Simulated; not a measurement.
# Sr2NiN2: what the electrons do

Space group I4mm; the calculation finds a residual pressure of about −4 GPa at this fixed cell; spin-polarised. Net moment 2.0 μB in the 5-atom cell of the calculation; other magnetic orders weren't tried. The cell comes from a database of computed structures, not from a measurement.

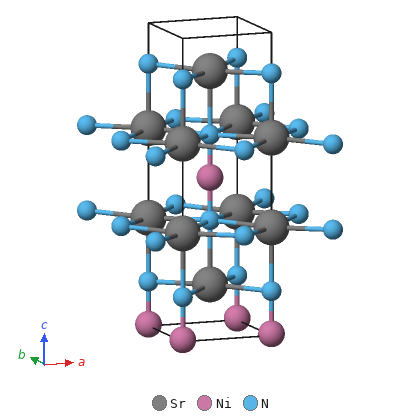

The conventional cell.

```
CELL_PARAMETERS angstrom
3.85154 0.00000 0.00000
0.00000 3.85154 0.00000
0.00000 0.00000 12.47218
ATOMIC_POSITIONS crystal
Sr 0.00000 0.00000 0.35687
Sr 0.50000 0.50000 0.85687
Sr 0.50000 0.50000 0.15294
Sr 0.00000 0.00000 0.65294
Ni 0.00000 0.00000 0.00591
Ni 0.50000 0.50000 0.50591
N 0.50000 0.50000 0.36515
N 0.00000 0.00000 0.86515
N 0.00000 0.00000 0.14683
N 0.50000 0.50000 0.64683
```

Level of theory: DFT PBEsol, scalar-relativistic, plane waves, PAW.

Core electrons are frozen (PAW), so the maps are meaningful between the atoms, not at the nuclei.

### 1. Bonding charge

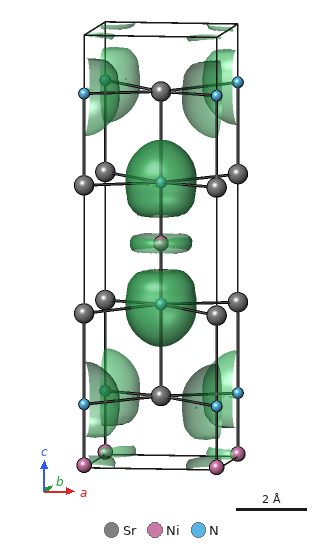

Density of the crystal less the sum of free-atom densities: green surfaces at +0.04, none at −0.04 e/Å³, in the conventional cell seen at an oblique angle (the regions close to the nuclei are left out). Cores are masked to 1.0 Å (Sr), 0.8 Å (Ni) and 0.6 Å (N).

Question: Where does charge go when the atoms form this crystal?

Answer: N–Ni (1.76 Å): Δρ is +0.15 e/Å³ at the midpoint (close to a masked core, so read it with care).
N–Sr (2.62 Å): Δρ is +0.03 e/Å³ at the midpoint.
Ni–Sr (3.28 Å): Δρ is about zero at the midpoint.
Over the whole cell, outside the masked cores, the largest gain lies at the edge of the masked core of N, and the largest loss, 0.04 e/Å³, lies 1.8 Å from a strontium nucleus.
In all about 0.26 e an atom is rearranged against the free atoms.
Bader charges: Sr +1.41, Ni +0.19 and N −1.50 e.

### 2. One group of states

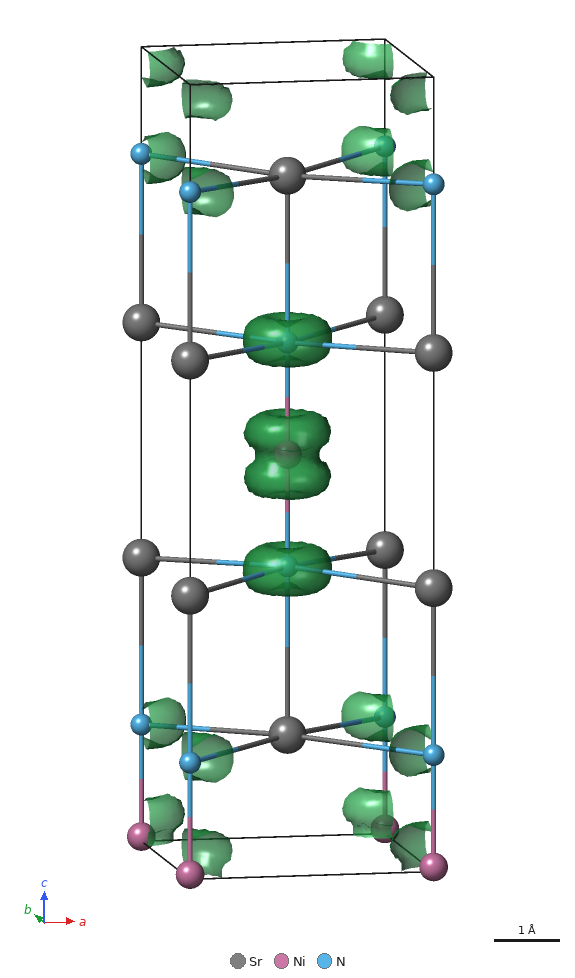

Density of the Kohn–Sham states from −0.25 to +0.25 eV about the Fermi level (the states at the Fermi level), scaled to one electron a cell: green surface at 0.05 1/Å³, in the conventional cell seen slightly off an axis.

Question: Describe these states.

Answer: Projected on a minimal set of atomic orbitals (Löwdin), they are N 2p (50 %) and Ni 3d (45 %).
- In space (atomic cells sized by Bader volumes) the density divides as Ni about 45 %, N about 45 % and Sr about 10 %.
- It nearly vanishes midway along the shortest N–Sr contact.
- Its net spin polarisation is −40 % (up less down).
- Little of the density lies between the atoms' surroundings.

### 3. Another level of theory

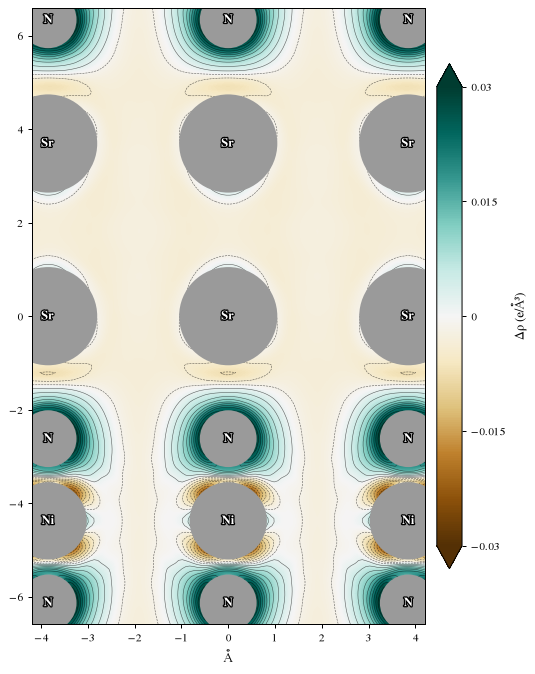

Sr2NiN2: difference of two self-consistent densities at the same geometry, ρ(r2SCAN) − ρ(PBEsol), on the (010) plane of the conventional cell. Grey discs cover the cores, where the PAW densities can't be compared. Cores are masked to 1.0 Å (Sr), 0.8 Å (Ni) and 0.6 Å (N).

Both runs: unnamed code, scalar-relativistic, plane waves and PAW, same cutoff, k-points and PAW files (made with PBE).

Question: What differs between the two levels of theory?

Answer: Against PBEsol, and outside the masked cores, the largest gain lies at the edge of the masked core of N, and the largest loss lies at the edge of the masked core of Ni. Bader charges are Sr +1.41, Ni +0.19 and N −1.50 e with PBEsol and Sr +1.47, Ni +0.26 and N −1.60 e with r2SCAN. At this volume the pressure is −4 GPa with PBEsol and −2 GPa with r2SCAN. The gap on the mesh is closed with PBEsol and 0.67 eV with r2SCAN. The integrated |spin density| goes from 2.2 to 2.4 μB in the cell of the calculation, and part of the map comes from this change.

### 4. Moving an atom

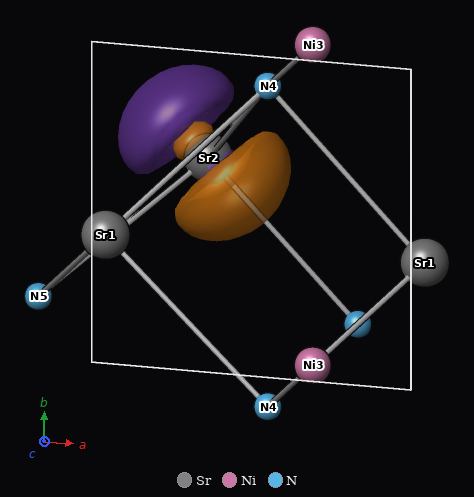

Sr2NiN2: one atom of the 5-atom cell (and its periodic copies) was moved a little. Density after less density before, orange at +0.3 and purple at −0.3 e/Å³, seen along the c axis; cell a = 3.85 Å, b = 3.85 Å, c = 6.80 Å, α = 106.44°, β = 106.44°, γ = 90.00°. The lobes lie largely inside the PAW sphere, where the density is a smoothed one.

Question: Which atom moved, and which way?

Answer: Sr2 moved towards the orange lobe, down and to the right in the picture. In the run the shift was 0.15 Å roughly along [1 −1 0] in the axes of the cell drawn.

Question: How much does the computed force on the atom change?

Answer: The force on it changes by 0.48 eV/Å along the move, against it: a stiffness of about 3.2 eV/Å² for this sublattice shift.

### 5. Taking out a sublattice

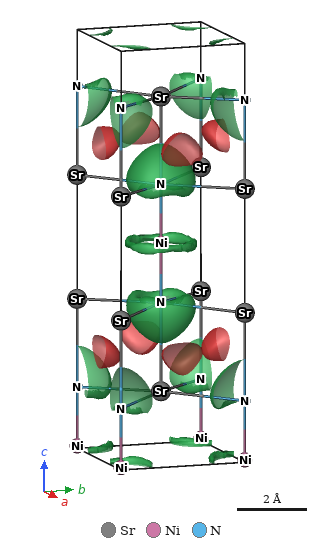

Density of the crystal less the densities of its Sr sublattice and of the rest (Ni and N), each computed alone with the atoms in place (the rest with spin, the Sr sublattice without): green surfaces at +0.04 and red ones at −0.04 e/Å³, in the conventional cell seen slightly off an axis (the regions close to the nuclei are left out). Cores are masked to 1.0 Å (Sr), 0.8 Å (Ni) and 0.6 Å (N).

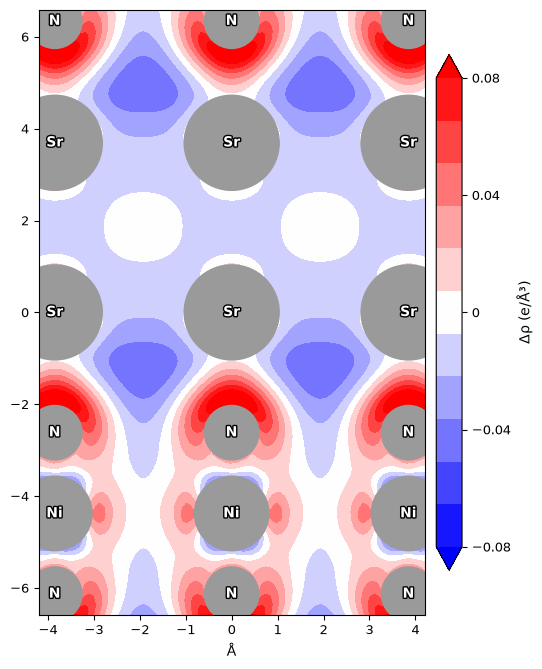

The same field as a map on the (010) plane of the conventional cell, with grey discs over the atomic cores.

Question: Which way does charge flow, and where does it go?

Answer: Over the whole cell, outside the masked cores, the largest gain lies at the edge of the masked core of N, and the largest loss, 0.05 e/Å³, lies 2.2 Å from a strontium nucleus and 2.3 Å from a nitrogen one.
- About 0.4 e is rearranged for each Sr atom.
- By Bader's partition Sr carries +1.41 e, so it gives electrons to the rest.

Question: How much energy binds the Sr sublattice to the rest, with both frozen?

Answer: E(crystal) − E(Sr sublattice) − E(rest) is −6.8 eV for each Sr atom (negative: bound). The references are the frozen sublattices, not the elements, so this isn't a formation energy. A moment in a sublattice run without spin would make it less negative.

### 6. Putting it together

Charge passes from Sr (Pauling electronegativity 0.95, the largest loss an atom) to N (3.04, the largest gain), the direction that the scale predicts; the Bader charges fall short of whole formal charges, as they usually do.

Run times: 2.2 min (base cell), 51 s (state densities), 2.8 min (r2SCAN), 5.3 min (moved atom), 2.4 min (the rest) and 17 s (sublattice Sr), on 2 threads of Intel(R) Xeon(R) Processor @ 2.50GHz (Skylake/Cascade Lake), on a shared host.
